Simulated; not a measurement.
**Run report: CH5NO3W, molecular dynamics (part 1 of 2)**

CH5NO3W, SMILES C[O][W]([NH2])(=[O])=[O], computed with RKS r2SCAN-rvv10/def2-SVP.

The geometry comes from this level: PBE0-D4/def2-TZVP. Figures and captions count atoms from 1; the log counts them from 0 in places.

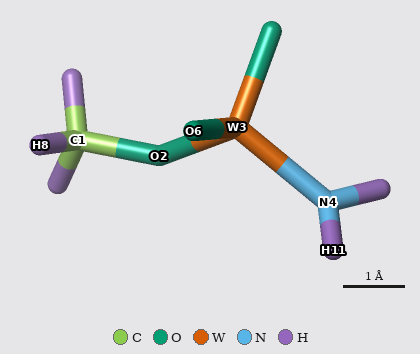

**Figure 1.** The structure as given in the input (stick view, seen at a tilt; atoms are numbered from 1 in the order of the input). Sticks mark near contacts.

Input file:
```yaml
crystal:
  periodic: [false, false, false]
  atoms:
    - {symbol: C, position_ang: [-2.130356, 0.406548, -0.189896]}
    - {symbol: O, position_ang: [-0.852204, -0.175968, -0.233083]}
    - {symbol: W, position_ang: [0.932358, 0.303774, 0.030586]}
    - {symbol: N, position_ang: [2.025540, -1.292012, 0.216831]}
    - {symbol: O, position_ang: [1.495030, 1.201976, -1.311662]}
    - {symbol: O, position_ang: [1.058485, 1.241652, 1.454279]}
    - {symbol: H, position_ang: [-2.278208, 1.059125, -1.054799]}
    - {symbol: H, position_ang: [-2.259201, 0.988768, 0.726990]}
    - {symbol: H, position_ang: [-2.876262, -0.390752, -0.214923]}
    - {symbol: H, position_ang: [2.585221, -1.668290, -0.533395]}
    - {symbol: H, position_ang: [2.299589, -1.674800, 1.109081]}
basis:
  gaussian: {orbitals: def2-SVP}
hamiltonian: {xc: {name: r2SCAN}, dispersion: rvv10}
md: {timestep: 0.5 fs, n_steps: 20, ensemble: nvt_langevin, temperature: 1000, initial_velocities: maxwell_boltzmann, friction: 0.01, seed: 14}
```

Run as:
```bash
dft run in.yaml --threads 4 --pin off --events-out ev --progress --plain --max-ram 11315MiB
```

The program's output:
```
Functional definition: r2SCAN+rVV10
  name "r2SCAN+rVV10"
  cite "Furness, Kaplan, Ning, Perdew & Sun, J. Phys. Chem. Lett. 11, 8208 (2020) doi:10.1021/acs.jpclett.0c02405"
  cite "Furness, Kaplan, Ning, Perdew & Sun, J. Phys. Chem. Lett. 11, 9248 (2020) doi:10.1021/acs.jpclett.0c03077"
  cite "Vydrov & Van Voorhis, J. Chem. Phys. 133, 244103 (2010) doi:10.1063/1.3521275"
  cite "Sabatini, Gorni & de Gironcoli, Phys. Rev. B 87, 041108(R) (2013) doi:10.1103/PhysRevB.87.041108"
  cite "Ning et al., Phys. Rev. B 106, 075422 (2022) doi:10.1103/PhysRevB.106.075422"
  parent "r2scan"
  parameter k0 = 0.174
  parameter k1 = 0.065
  parameter a1 = 4.9479
  exchange = r2scan_x(k0 = k0, k1 = k1, a1 = a1)
  correlation = r2scan_c + rvv10(11.95, 0.0093)
1356 factors; their error is unknown
mean field evaluation 1: about -10544.4809 eV, gradient 1.1e2 eV
mean field evaluation 2: about -10351.1391 eV, gradient 3.1e2 eV
mean field evaluation 4: about -10565.8588 eV, gradient 3.1e1 eV
mean field evaluation 8: about -10567.6762 eV, gradient 1.7e0 eV
mean field evaluation 16: about -10567.6306 eV, gradient 7.5e-3 eV
mean field -10567.63064130 eV, -388.3532630705 hartree, gradient 3.2e-5 eV, S^2 0.000000; 0 other end points of the search recorded, 0 dependent functions left out
the calculation of the forces begins
reference -10567.63066429 eV, -388.3532639155 hartree; 28, 28 occupied and 99, 99 virtual orbitals, 1356 factors
md step     0: t =     0.00 fs  T =   909.1 K  F+E_penalty+E_count = -10567.63064130 eV  E_kin = 1.292600 eV  (35 SCF iters)
these checks for a lower state are left out or cut short: starts, cluster_reference, orbital_swaps, neighbouring_geometries, increment
1356 factors; their error is unknown
mean field -10567.59084412 eV, -388.3518005511 hartree, gradient 1.9e-5 eV, S^2 0.000000; 0 other end points of the search recorded, 0 dependent functions left out
[... from here on the field's lines of each further geometry are left out, up to the last ...]
md step     1: t =     0.50 fs  T =   877.5 K  F+E_penalty+E_count = -10567.59084412 eV  E_kin = 1.247664 eV  (34 SCF iters)
md step     2: t =     1.00 fs  T =   803.2 K  F+E_penalty+E_count = -10567.48983519 eV  E_kin = 1.142019 eV  (34 SCF iters)
md step     3: t =     1.50 fs  T =   706.3 K  F+E_penalty+E_count = -10567.36474593 eV  E_kin = 1.004214 eV  (33 SCF iters)
md step     4: t =     2.00 fs  T =   651.9 K  F+E_penalty+E_count = -10567.25196956 eV  E_kin = 0.926907 eV  (34 SCF iters)
md step     5: t =     2.50 fs  T =   590.9 K  F+E_penalty+E_count = -10567.16855824 eV  E_kin = 0.840218 eV  (34 SCF iters)
md step     6: t =     3.00 fs  T =   555.2 K  F+E_penalty+E_count = -10567.12573496 eV  E_kin = 0.789390 eV  (34 SCF iters)
md step     7: t =     3.50 fs  T =   540.1 K  F+E_penalty+E_count = -10567.11740371 eV  E_kin = 0.767956 eV  (35 SCF iters)
md step     8: t =     4.00 fs  T =   579.5 K  F+E_penalty+E_count = -10567.12239415 eV  E_kin = 0.823919 eV  (34 SCF iters)
md step     9: t =     4.50 fs  T =   576.6 K  F+E_penalty+E_count = -10567.12810031 eV  E_kin = 0.819898 eV  (34 SCF iters)
md step    10: t =     5.00 fs  T =   568.3 K  F+E_penalty+E_count = -10567.12778298 eV  E_kin = 0.808035 eV  (35 SCF iters)
md step    11: t =     5.50 fs  T =   564.4 K  F+E_penalty+E_count = -10567.12301821 eV  E_kin = 0.802542 eV  (36 SCF iters)
md step    12: t =     6.00 fs  T =   531.8 K  F+E_penalty+E_count = -10567.11205167 eV  E_kin = 0.756093 eV  (36 SCF iters)
md step    13: t =     6.50 fs  T =   492.1 K  F+E_penalty+E_count = -10567.09818668 eV  E_kin = 0.699702 eV  (36 SCF iters)
md step    14: t =     7.00 fs  T =   468.3 K  F+E_penalty+E_count = -10567.08257298 eV  E_kin = 0.665828 eV  (35 SCF iters)
md step    15: t =     7.50 fs  T =   501.5 K  F+E_penalty+E_count = -10567.06663142 eV  E_kin = 0.713080 eV  (36 SCF iters)
md step    16: t =     8.00 fs  T =   494.2 K  F+E_penalty+E_count = -10567.04976280 eV  E_kin = 0.702753 eV  (36 SCF iters)
md step    17: t =     8.50 fs  T =   532.9 K  F+E_penalty+E_count = -10567.04169754 eV  E_kin = 0.757710 eV  (35 SCF iters)
md step    18: t =     9.00 fs  T =   585.5 K  F+E_penalty+E_count = -10567.06399484 eV  E_kin = 0.832467 eV  (34 SCF iters)
md step    19: t =     9.50 fs  T =   631.3 K  F+E_penalty+E_count = -10567.11180644 eV  E_kin = 0.897634 eV  (35 SCF iters)
the calculation of the forces begins
reference -10567.17198507 eV, -388.3364077647 hartree; 28, 28 occupied and 99, 99 virtual orbitals, 1356 factors
1356 factors; their error is unknown
mean field -10567.17196257 eV, -388.3364069379 hartree, gradient 2.5e-5 eV, S^2 0.000000; 1 other end points of the search recorded, 0 dependent functions left out
the calculation of the forces begins
reference -10567.17198507 eV, -388.3364077647 hartree; 28, 28 occupied and 99, 99 virtual orbitals, 1356 factors
md step    20: t =    10.00 fs  T =   659.6 K  F+E_penalty+E_count = -10567.17196257 eV  E_kin = 0.937817 eV  (34 SCF iters)
```

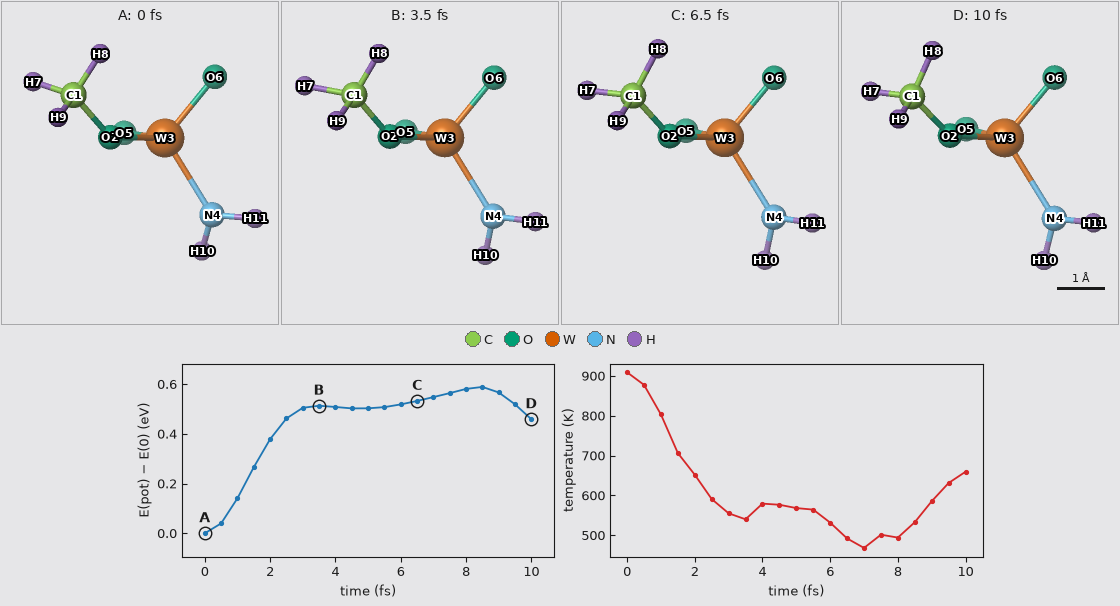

**Figure 2.** Frames of the molecular dynamics (ball-and-stick, seen at a tilt) above the curves, on which the letters mark them. The trajectory kept here has 21 frames over 10 fs. The temperature starts at 909 K, ranges from 468 to 909 K and averages 548 K over the second half. The potential energy ends 0.459 eV above its first value. After an unweighted best fit of the last frame on the first, the root-mean-square displacement is 0.14 Å.

```
Total energy: -10567.17198507 eV, -388.3364077647 hartree
Atom 0 at    -2.189379     0.317266    -0.185168 Å, force    -0.038557    -1.281615     2.110877 eV/Å
Atom 1 at    -0.891667    -0.175932    -0.212569 Å, force     1.186686     0.149166     0.304298 eV/Å
Atom 2 at     0.932200     0.326113     0.020638 Å, force    -0.829274    -4.556976     1.625935 eV/Å
Atom 3 at     2.078064    -1.353703     0.198524 Å, force    -1.252246     1.204004     1.233259 eV/Å
Atom 4 at     1.446156     1.307613    -1.220019 Å, force     1.072533     1.891360    -2.796906 eV/Å
Atom 5 at     1.078791     1.234621     1.441829 Å, force     0.079793     0.730619     1.355338 eV/Å
Atom 6 at    -2.400015     0.776280    -1.071321 Å, force    -0.564414     2.021075    -2.946752 eV/Å
Atom 7 at    -2.408764     0.996011     0.657471 Å, force     0.197018    -0.083903     0.063719 eV/Å
Atom 8 at    -2.901557    -0.511361    -0.183196 Å, force    -0.127837    -0.476483     0.478566 eV/Å
Atom 9 at     2.496420    -1.931490    -0.502424 Å, force     0.363997    -0.202763    -0.811200 eV/Å
Atom 10 at     2.162632    -1.853630     1.106023 Å, force    -0.087700     0.605515    -0.617135 eV/Å
Dipole moment:    -0.353598    -0.684072    -0.044512 e Å
```

Trajectory as extended XYZ (Å, eV, eV/Å), 21 frames, from step=0 to step=20:
```
11
Properties=species:S:1:pos:R:3:forces:R:3 step=0 time_fs=0.0 energy=-10567.63064 temperature=909.1
C    -2.1304    0.4065   -0.1899    0.1787  -0.1180  -0.0276
O    -0.8522   -0.1760   -0.2331   -0.2672  -0.1079  -0.0433
W     0.9324    0.3038    0.0306   -0.0287  -0.6690  -0.0256
N     2.0255   -1.2920    0.2168   -0.2187   0.2272  -0.0398
O     1.4950    1.2020   -1.3117    0.2631   0.4450  -0.5911
O     1.0585    1.2417    1.4543    0.0615   0.4649   0.6397
H    -2.2782    1.0591   -1.0548   -0.0798   0.2047  -0.2559
H    -2.2592    0.9888    0.7270   -0.0717   0.1847   0.2792
H    -2.8763   -0.3908   -0.2149   -0.2483  -0.2124  -0.0063
H     2.5852   -1.6683   -0.5334    0.2627  -0.2091  -0.2902
H     2.2996   -1.6748    1.1091    0.1484  -0.2102   0.3608
11
Properties=species:S:1:pos:R:3:forces:R:3 step=1 time_fs=0.5 energy=-10567.59084 temperature=877.5
C    -2.1297    0.4038   -0.1841   -0.2710  -0.3220  -1.5393
O    -0.8560   -0.1768   -0.2319   -0.0432  -0.0801  -0.0061
W     0.9327    0.3048    0.0300   -0.1780  -1.2146   0.1284
N     2.0298   -1.2968    0.2144   -0.5846   0.4213   0.9922
O     1.4910    1.2038   -1.3037    0.4016   0.6740  -0.9264
O     1.0595    1.2393    1.4509    0.0813   0.6013   0.8354
H    -2.2947    1.0530   -1.0893    0.0878  -0.2806   0.6120
H    -2.2636    0.9747    0.7162   -0.1539   0.5946   0.8183
H    -2.8779   -0.4069   -0.2212   -0.0167   0.0720   0.0698
H     2.5830   -1.6775   -0.5173    0.6909  -0.4879  -0.8905
H     2.2949   -1.6918    1.1172   -0.0141   0.0220  -0.0937
11
Properties=species:S:1:pos:R:3:forces:R:3 step=2 time_fs=1.0 energy=-10567.48984 temperature=803.2
C    -2.1293    0.4012   -0.1790   -0.6966  -0.6572  -2.7936
O    -0.8599   -0.1776   -0.2308    0.1527  -0.0490   0.0233
W     0.9330    0.3058    0.0295   -0.3290  -1.7587   0.2842
N     2.0338   -1.3013    0.2124   -0.9170   0.5947   1.8960
O     1.4869    1.2058   -1.2956    0.5420   0.9102  -1.2672
O     1.0604    1.2369    1.4476    0.1010   0.7391   1.0336
H    -2.3114    1.0469   -1.1207    0.2378  -0.6118   1.2956
H    -2.2680    0.9623    0.7085   -0.2370   0.9577   1.2927
H    -2.8820   -0.4233   -0.2266    0.2325   0.3752   0.1444
H     2.5810   -1.6904   -0.5019    1.0677  -0.7442  -1.4256
H     2.2898   -1.7101    1.1242   -0.1541   0.2440  -0.4834
11
Properties=species:S:1:pos:R:3:forces:R:3 step=3 time_fs=1.5 energy=-10567.36475 temperature=706.3
C    -2.1292    0.3986   -0.1745   -1.0845  -1.0022  -3.7597
O    -0.8638   -0.1780   -0.2299    0.3290  -0.0149   0.0465
W     0.9334    0.3068    0.0289   -0.4818  -2.2990   0.4492
N     2.0374   -1.3055    0.2112   -1.0990   0.6871   2.4271
O     1.4832    1.2080   -1.2876    0.6855   1.1554  -1.6171
O     1.0613    1.2346    1.4443    0.1202   0.8757   1.2311
H    -2.3287    1.0407   -1.1485    0.3734  -0.8282   1.8185
H    -2.2733    0.9526    0.7038   -0.3061   1.2349   1.6475
H    -2.8865   -0.4391   -0.2314    0.4580   0.6542   0.2160
H     2.5808   -1.7064   -0.4907    1.2576  -0.8812  -1.7183
H     2.2852   -1.7276    1.1285   -0.2524   0.4182  -0.7408
11
Properties=species:S:1:pos:R:3:forces:R:3 step=4 time_fs=2.0 energy=-10567.25197 temperature=651.9
C    -2.1292    0.3954   -0.1710   -1.4278  -1.2186  -4.3766
O    -0.8676   -0.1783   -0.2291    0.5070   0.0132   0.0706
W     0.9336    0.3079    0.0283   -0.6297  -2.8204   0.5926
N     2.0407   -1.3093    0.2102   -1.0696   0.6351   2.5672
O     1.4797    1.2105   -1.2800    0.8222   1.3919  -1.9489
O     1.0621    1.2321    1.4412    0.1386   1.0122   1.4295
H    -2.3455    1.0317   -1.1732    0.4921  -0.9485   2.2045
H    -2.2794    0.9478    0.7023   -0.3446   1.3608   1.7832
H    -2.8898   -0.4532   -0.2368    0.6207   0.8644   0.2940
H     2.5838   -1.7243   -0.4850    1.2106  -0.8470  -1.7016
H     2.2804   -1.7443    1.1307   -0.3195   0.5569  -0.9144
11
Properties=species:S:1:pos:R:3:forces:R:3 step=5 time_fs=2.5 energy=-10567.16856 temperature=590.9
C    -2.1296    0.3915   -0.1682   -1.7135  -1.2702  -4.6305
O    -0.8710   -0.1784   -0.2285    0.6717   0.0328   0.0943
W     0.9339    0.3090    0.0277   -0.7662  -3.3163   0.7470
N     2.0439   -1.3130    0.2096   -0.9112   0.4990   2.4136
O     1.4762    1.2133   -1.2728    0.9549   1.6252  -2.2709
O     1.0629    1.2296    1.4388    0.1543   1.1332   1.6057
H    -2.3600    1.0200   -1.1935    0.5827  -0.9909   2.4680
H    -2.2858    0.9472    0.7047   -0.3459   1.3204   1.6754
H    -2.8915   -0.4656   -0.2426    0.7220   1.0045   0.3742
H     2.5880   -1.7449   -0.4830    1.0027  -0.6875  -1.4770
H     2.2736   -1.7594    1.1313   -0.3515   0.6497  -0.9998
11
Properties=species:S:1:pos:R:3:forces:R:3 step=6 time_fs=3.0 energy=-10567.12573 temperature=555.2
C    -2.1306    0.3874   -0.1661   -1.9447  -1.1274  -4.4996
O    -0.8741   -0.1785   -0.2277    0.8260   0.0473   0.1142
W     0.9342    0.3103    0.0270   -0.8943  -3.7690   0.9276
N     2.0471   -1.3165    0.2094   -0.7171   0.3694   1.9954
O     1.4729    1.2166   -1.2658    1.0805   1.8488  -2.5770
O     1.0636    1.2276    1.4371    0.1654   1.2236   1.7388
H    -2.3719    1.0061   -1.2075    0.6446  -0.9712   2.6185
H    -2.2920    0.9510    0.7123   -0.3009   1.1007   1.3047
H    -2.8916   -0.4751   -0.2474    0.7617   1.0726   0.4489
H     2.5922   -1.7666   -0.4834    0.7179  -0.4536  -1.1604
H     2.2655   -1.7723    1.1273   -0.3390   0.6589  -0.9112
```

Run time: a run of the calculation behind this (11 atoms in its input) took 52 s (wall time) on 4 threads of Intel Xeon 6975P-C. The host was shared, so the time is rough. The program was a development build.
